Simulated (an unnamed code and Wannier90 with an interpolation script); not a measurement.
# Density of states of BaTiO₃: LDA and G₀W₀

Barioperovskite (BaTiO₃) (space group Amm2, No. 38), with a = 3.986 Å, b = 5.674 Å and c = 5.690 Å. LDA levels and G₀W₀ quasiparticle levels, both computed with the unnamed code and interpolated to a dense mesh through Wannier functions; each level is drawn as a Gaussian (σ = 0.21 eV), and only the bands next to the gap are shown, the empty ones as far up as the interpolation can be trusted.

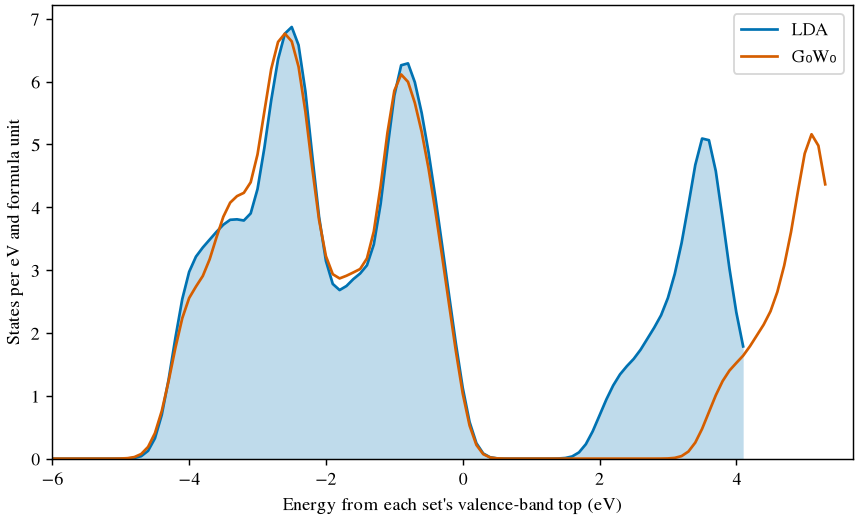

The quasiparticle correction widens the gap from 1.82 to 3.41 eV. The filled bands in the plot are 4.47 eV wide in LDA and 4.59 eV in G₀W₀. Basis and mesh are finite, so the G₀W₀ gap isn't fully converged. It also depends on the LDA levels that it starts from.

Wall times in the study that this comes from, which may hold more runs than are used here (LDA, BaTiO3, 5 atoms), on shared hosts:

| program | run | k-mesh | cutoff | empty bands | screening cutoff | frequencies | hardware | wall time |
| --- | --- | --- | --- | --- | --- | --- | --- | --- |
| unnamed code | G0W0 | 4×4×4 | 420 eV | 268 | 150 eV | contour deformation | 8 threads of Arm Neoverse V1 | 3.7 min |

Each time is that of one step. Some steps read the files of earlier runs, which need not all be listed here.
